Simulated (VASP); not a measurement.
# Fe with LDA: from relaxation to properties

What structure and properties does LDA give Fe, and how near are they to the measured ones? The steps: full relaxation (LDA), second relaxation, single point with fields (LDA), band structure (LDA), total and projected DOS (LDA), core levels (LDA), independent-particle dielectric function (LDA) and field gradients at the nuclei (LDA). The start is a cell from a database of measured crystal structures.

Method: LDA, spin-polarised from a ferromagnetic start (one magnetic atom a cell); plane waves and PAW (Fe), in VASP 6.6.1.

Experimental background.

For Fe, bcc (commercial iron metal powder), “Abiotic ammonium formation in the presence of Ni-Fe metals and alloys and its implications for the Hadean nitrogen cycle” (2008, pmc:2430951) gives, by powder XRD, LeBail refinement: lattice constant a (cubic cell parameter a) 2.866 ± 0.001 Å [commercial metal powder; measurement temperature not stated].

The database entry behind the starting cell differs from later determinations by our own check (an axis about 0.7 % long against later determinations), so it need not match the best structure at ambient conditions.

## Step 1: Set-up

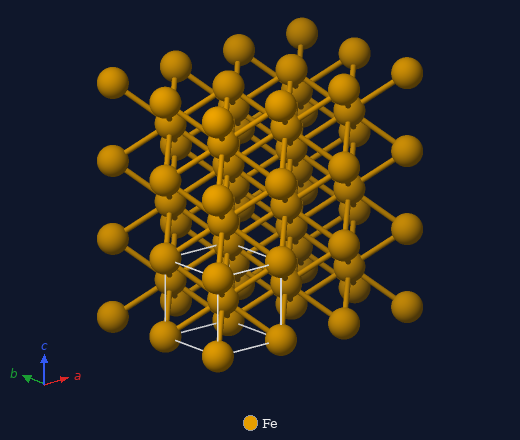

Start, viewed from a free direction; iron orange. 3×2×3 cells are drawn. This picture shows the conventional cell, with its axes. Some periodic images of atoms are drawn too.

## Step 2: Full relaxation (LDA)

The start need not lie at this functional's minimum. ISIF = 3 frees volume, shape and positions, and EDIFFG sets the threshold on forces and stress at which the search stops. LDA, the lowest rung, knows the local density alone.

Input file INCAR:

```
SYSTEM = Fe
PREC = Accurate
ENCUT = 400
EDIFF = 1E-06
NELM = 100
ISMEAR = 1
SIGMA = 0.2
LREAL = .FALSE.
ALGO = Normal
GGA = CA
NBANDS = 10
ISPIN = 2
MAGMOM = 3
LMAXMIX = 4
LORBIT = 11
LWAVE = .FALSE.
LCHARG = .FALSE.
KPAR = 2
IBRION = 2
NSW = 60
ISIF = 3
EDIFFG = -0.01
```

Input file POSCAR:

```
Fe
1.0
   -1.4430000000      1.4430000000      1.4430000000
    1.4430000000     -1.4430000000      1.4430000000
    1.4430000000      1.4430000000     -1.4430000000
Fe
1
Direct
    0.0000000000      0.0000000000      0.0000000000
```

Input file KPOINTS:

```
Automatic mesh
0
Gamma
13 13 13
0 0 0
```

The projector-augmented-wave data sets are Fe (LDA family, release 64).

Started as:

```console
mpirun -np 2 vasp_std
```

What it wrote:

```text
[banner, memory and clock lines left out]
running    2 mpi-ranks, on    1 nodes
 distrk:  each k-point on    1 cores,    2 groups
 distr:  one band on    1 cores,    1 groups

 POSCAR found type information on POSCAR Fe
 POSCAR found :  1 types and       1 ions
 LDA part: xc-table for (Slater(with rela. corr.)+CA(PZ))
 , standard interpolation
 POSCAR, INCAR and KPOINTS ok, starting setup
 FFT: planning ... GRIDC
 FFT: planning ... GRID_SOFT
 FFT: planning ... GRID
 WAVECAR not read
 entering main loop
       N       E                     dE             d eps       ncg     rms          rms(c)
DAV:   1     0.134834903304E+02    0.13483E+02   -0.34570E+03  3602   0.807E+02
DAV:   2    -0.980524183109E+01   -0.23289E+02   -0.21452E+02  3374   0.119E+02
DAV:   3    -0.101842090991E+02   -0.37897E+00   -0.37704E+00  3828   0.198E+01
DAV:   4    -0.101859526845E+02   -0.17436E-02   -0.17434E-02  3686   0.121E+00
DAV:   5    -0.101859687289E+02   -0.16044E-04   -0.16045E-04  3706   0.114E-01    0.111E+01
DAV:   6    -0.921135501477E+01    0.97461E+00   -0.13809E+01  3654   0.573E+01    0.661E+00
DAV:   7    -0.908558409422E+01    0.12577E+00   -0.11891E+00  3680   0.163E+01    0.341E+00
DAV:   8    -0.907510228946E+01    0.10482E-01   -0.49100E-03  4378   0.598E-01    0.114E+00
DAV:   9    -0.906670414454E+01    0.83981E-02   -0.75248E-03  5126   0.657E-01    0.256E-01
DAV:  10    -0.906617239684E+01    0.53175E-03   -0.29296E-04  3632   0.307E-01    0.587E-02
DAV:  11    -0.906618145807E+01   -0.90612E-05   -0.30099E-05  3784   0.593E-02    0.336E-02
DAV:  12    -0.906618372483E+01   -0.22668E-05   -0.12679E-06  2740   0.119E-02    0.128E-02
DAV:  13    -0.906618481118E+01   -0.10864E-05   -0.15449E-06  2236   0.900E-03    0.117E-02
DAV:  14    -0.906618364413E+01    0.11670E-05   -0.21553E-07  1716   0.710E-03    0.135E-03
DAV:  15    -0.906618364593E+01   -0.18023E-08   -0.74280E-09  1710   0.103E-03
   1 F= -.90661836E+01 E0= -.90653103E+01  d E =-.906618E+01  mag=     2.1599
 curvature:   0.00 expect dE= 0.000E+00 dE for cont linesearch  0.000E+00
 trial: gam= 0.00000 g(F)=  0.155E-63 g(S)=  0.606E+00 ort = 0.000E+00 (trialstep = 0.100E+01)
 search vector abs. value=  0.606E+00
 bond charge predicted
       N       E                     dE             d eps       ncg     rms          rms(c)
DAV:   1    -0.153411889596E+02   -0.62750E+01   -0.13621E+02  3626   0.182E+02    0.306E+01
DAV:   2    -0.929118955286E+01    0.60500E+01   -0.28891E+01  3644   0.970E+01    0.142E+01
DAV:   3    -0.909758565239E+01    0.19360E+00   -0.25902E-01  3628   0.794E+00    0.774E+00
DAV:   4    -0.902950788175E+01    0.68078E-01   -0.19627E-02  3716   0.139E+00    0.251E+00
DAV:   5    -0.897603389234E+01    0.53474E-01   -0.68910E-02  3650   0.268E+00    0.283E-01
DAV:   6    -0.897634178273E+01   -0.30789E-03   -0.49409E-04  3788   0.290E-01    0.159E-01
DAV:   7    -0.897652636656E+01   -0.18458E-03   -0.11620E-04  3670   0.165E-01    0.709E-02
DAV:   8    -0.897654534338E+01   -0.18977E-04   -0.50983E-05  4192   0.830E-02    0.162E-02
DAV:   9    -0.897654431483E+01    0.10285E-05   -0.84377E-07  2042   0.126E-02    0.698E-03
DAV:  10    -0.897654432628E+01   -0.11451E-07   -0.15974E-07  1698   0.564E-03
   2 F= -.89765443E+01 E0= -.89759197E+01  d E =0.896393E-01  mag=     1.5873
[...]
3 F= -.92309191E+01 E0= -.92310257E+01  d E =-.164735E+00  mag=     1.9933
 curvature:  -0.19 expect dE=-0.809E-04 dE for cont linesearch -0.809E-04
 ZBRENT: interpolating
 opt :   0.4829  next Energy=    -9.230989 (dE=-0.165E+00)
 bond charge predicted
       N       E                     dE             d eps       ncg     rms          rms(c)
DAV:   1    -0.923168852730E+01   -0.77020E-03   -0.14063E-02  3600   0.213E+00    0.250E-01
DAV:   2    -0.923108681582E+01    0.60171E-03   -0.61375E-03  3654   0.118E+00    0.207E-01
DAV:   3    -0.923102079566E+01    0.66020E-04   -0.38810E-04  3654   0.316E-01    0.809E-02
DAV:   4    -0.923101356982E+01    0.72258E-05   -0.34412E-06  3696   0.298E-02    0.185E-02
DAV:   5    -0.923100717249E+01    0.63973E-05   -0.70745E-06  3536   0.244E-02    0.268E-03
DAV:   6    -0.923100722897E+01   -0.56478E-07   -0.99726E-08  1682   0.324E-03
   4 F= -.92310072E+01 E0= -.92310805E+01  d E =-.164824E+00  mag=     1.9895
 curvature:  -0.16 expect dE=-0.876E-06 dE for cont linesearch -0.876E-06
 trial: gam=-0.00299 g(F)=  0.869E-65 g(S)=  0.545E-05 ort = 0.182E-02 (trialstep = 0.897E+00)
 search vector abs. value=  0.149E-09
 reached required accuracy - stopping structural energy minimisation
```

It took 22 s on 2 MPI ranks of AMD EPYC 7R43, shared host; peak memory 0.19 GiB; 41 s of CPU time.

The logs omit lines about the potential files and the build; timing stands in the text.

From OUTCAR (step 2):

```text
ion  position               nearest neighbor table
   1  0.000  0.000  0.000-

  LATTYP: Found a body centered cubic cell.
 ALAT       =     2.8860000000

 Subroutine GETGRP returns: Found 48 space group operations
 (whereof 48 operations were pure point group operations)

The static configuration has the point symmetry O_h .

 Found     84 irreducible k-points:

   k-points           NKPTS =     84   k-points in BZ     NKDIM =     84   number of bands    NBANDS=     10

   dimension x,y,z NGX =    16 NGY =   16 NGZ =   16
   dimension x,y,z NGXF=    32 NGYF=   32 NGZF=   32

   ENCUT  =  400.0 eV  29.40 Ry    5.42 a.u.   4.08  4.08  4.08*2*pi/ulx,y,z

   NELECT =       8.0000    total number of electrons

 k-points in reciprocal lattice and weights: Automatic mesh
   0.00000000  0.00000000  0.00000000       0.000
   0.07692308  0.00000000  0.00000000       0.005
   0.15384615  0.00000000  0.00000000       0.005
   0.23076923  0.00000000  0.00000000       0.005
   0.30769231  0.00000000  0.00000000       0.005
   0.38461538  0.00000000  0.00000000       0.005
   0.46153846  0.00000000  0.00000000       0.005
   0.07692308  0.07692308  0.00000000       0.011
   0.15384615  0.07692308 -0.00000000       0.022
[...]
-0.46153846 -0.46153846  0.38461538       0.004
  -0.46153846  0.46153846  0.46153846       0.003

 average (electrostatic) potential at core
       1 -43.0432

 E-fermi :   6.7953

 spin component 1
 k-point     1 :       0.0000    0.0000    0.0000
  band No.  band energies     occupation
    ...
      2       4.2182      1.00000
      3       4.2182      1.00000
      4       4.2182      1.00000
      5       5.7785      1.00000
      6       5.7785      1.00000
      7      32.4285      0.00000
      8      32.4285      0.00000
      9      32.4285      0.00000
     10      38.1899      0.00000

 k-point     2 :       0.0769    0.0000    0.0000
  band No.  band energies     occupation
    ...
      2       4.1399      1.00000
      3       4.2101      1.00000
      4       4.3703      1.00000
      5       5.7003      1.00000
      6       5.7850      1.00000
      7      30.9939      0.00000
      8      32.0943      0.00000
      9      32.3238      0.00000
     10      37.4671      0.00000

 k-point     3 :       0.1538    0.0000    0.0000
  band No.  band energies     occupation
    ...
      2       3.9265      1.00000
      3       4.1505      1.00000
      4       4.8048      1.00000
      5       5.5609      1.00000
      6       5.8071      1.00000
      7      27.9416      0.00000
      8      30.8879      0.00000
      9      32.0867      0.00000
     10      35.6146      0.00000

 k-point     4 :       0.2308    0.0000    0.0000
  band No.  band energies     occupation
    ...
      2       3.6353      1.00000
      3       4.0575      1.00000
      4       5.4551      1.00000
      5       5.5348      1.00000
      6       5.8488      1.00000
      7      24.3664      0.00000
      8      29.1800      0.00000
      9      31.8387      0.00000
     10      33.0606      0.00000

 k-point     5 :       0.3077    0.0000    0.0000
  band No.  band energies     occupation
    ...
      2       3.3378      1.00000
      3       4.3159      1.00000
      4       5.6465      1.00000
      5       5.9075      1.00000
      6       6.2044      1.00012
      7      20.7672      0.00000
      8      27.5836      0.00000
      9      30.8644      0.00000
     10      31.6424      0.00000

 k-point     6 :       0.3846    0.0000    0.0000
  band No.  band energies     occupation
      1       1.1997      1.00000
      2       3.0993      1.00000
      3       5.3563      1.00000
      4       5.8661      1.00000
      5       5.9678      1.00000
      6       6.8836      0.16383
      7      17.5173      0.00000
      8      26.4009      0.00000
      9      29.2121      0.00000
     10      31.5133      0.00000

  Total       -0.0061382     -0.0061382     -0.0061382      0.0000000     -0.0000000      0.0000000
  in kB       -0.9473695     -0.9473695     -0.9473695      0.0000000     -0.0000000      0.0000000
  external PRESSURE =      -0.9473695 kB  Pullay stress =       0.0000000 kB

  energy-cutoff  :      400.00
  volume of cell :       10.38
      direct lattice vectors                 reciprocal lattice vectors
    -1.374220435  1.374220435  1.374220435     0.000000000  0.363842647  0.363842647
     1.374220435 -1.374220435  1.374220435     0.363842647  0.000000000  0.363842647
     1.374220435  1.374220435 -1.374220435     0.363842647  0.363842647  0.000000000

 POSITION                                       TOTAL-FORCE (eV/Angst)
 -----------------------------------------------------------------------------------
     -0.00000      0.00000      0.00000         0.000000      0.000000     -0.000000
 -----------------------------------------------------------------------------------
    total drift:                                0.000000     -0.000000      0.000000

  FREE ENERGIE OF THE ION-ELECTRON SYSTEM (eV)
  ---------------------------------------------------
  free  energy   TOTEN  =        -9.2310072290 eV

  energy  without entropy=       -9.2312270427  energy(sigma->0) =       -9.23108050

 reached required accuracy - stopping structural energy minimisation

 total charge
# of ion       s       p       d       tot
------------------------------------------
    1        0.527   0.619   6.335   7.481

 magnetization (x)
# of ion       s       p       d       tot
------------------------------------------
    1       -0.010  -0.035   2.001   1.956

[... 6 further parts left out ...]
```

The cell holds one magnetic atom, so no antiferromagnetic order fits into it. After so large a change of volume the plane waves of the start cell no longer fit, so the final stress carries a basis-set error. The run keeps the 48 symmetry operations of its start, so it cannot find a distortion of lower symmetry.

The steps of the relaxation:

| step | energy less that of the first step (eV) | largest force (eV/Å) | pressure (GPa) | volume (Å³) |
| --- | --- | --- | --- | --- |
| 1 | 0.0000 | 0.0000 | -27.27 | 12.02 |
| 2 | 0.0896 | 0.0000 | 60.08 | 8.80 |
| 3 | -0.1647 | 0.0000 | -0.84 | 10.41 |
| 4 | -0.1648 | 0.0000 | -0.09 | 10.38 |

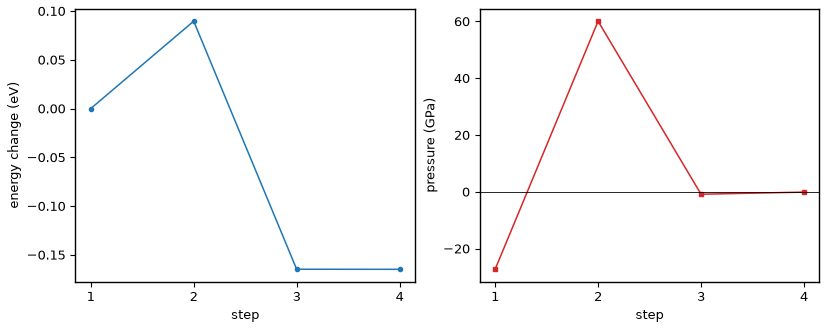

Energy and pressure along the relaxation.

| conventional cell, symmetrised | before | after | change |
| --- | --- | --- | --- |
| a (Å) | 2.886 | 2.748 | -4.8 % |
| b (Å) | 2.886 | 2.748 | -4.8 % |
| c (Å) | 2.886 | 2.748 | -4.8 % |
| volume (Å³/atom) | 12.02 | 10.38 | -13.6 % |

The relaxed structure:

```
Fe
1.0
    -1.37422    1.37422    1.37422
     1.37422   -1.37422    1.37422
     1.37422    1.37422   -1.37422
Fe
1
Cartesian
  0.0000 0.0000 0.0000
```

Numbers from this step:

```yaml
electrons: 8
bands: 10
irreducible_k_points: 84
symmetry_operations: 48
free_energy_toten: -9.231 eV
energy_at_zero_smearing: -9.231 eV
fermi_energy: 6.795 eV
pressure: -0.09474 GPa
moment_of_the_cell_from_the_last_line_of_the_log: 1.990 μB
metallic: yes
scf_cycles_over_all_ionic_steps: 40
```

Spin moment in the PAW sphere by atom:

| atom | spin moment in the PAW sphere (μB) |
| --- | --- |
| Fe1 | 1.96 |

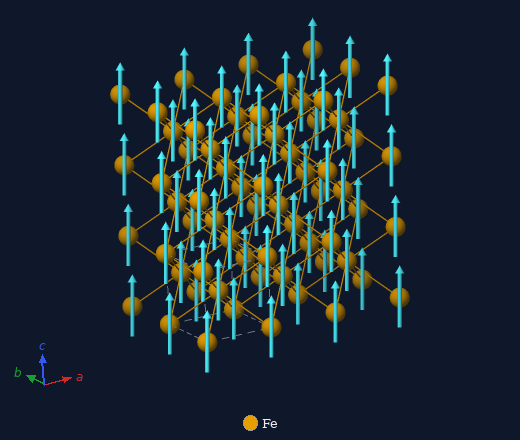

Spin moment in the PAW sphere as arrows, the longest 1.96 μB. Up and down stand for the sign. Arrows give size and sign along the axis of quantisation, drawn up and down the page. 3×2×3 conventional cells are drawn. Some periodic images of atoms are drawn too.

It ends with forces that vanish by symmetry and a pressure of -0.09 GPa. The volume lies -13.6 % from that of the database's start, which holds the thermal and zero-point expansion of its experiment. That is far more than a functional's usual error.

[end of part 1 of 4]

[Lines on the potential files, build, host, timing and source positions are cut from VASP's logs without a mark.]

[Logs are printed without paths, hosts, clocks, repeated set-up lines and the standing remarks that a program may print on its own settings, such as how far it seeks lower states.]

[Hosts, paths, dates, database ids (printed as entryN), source tags and the programs' standing remarks are cut or masked in the printed files.]

[A measured line is paired with the nearest computed mode of its activity, which favours agreement.]

[In band tables of VASP the shares of atoms and orbitals are scaled to a sum of 1 inside the atoms' spheres.]
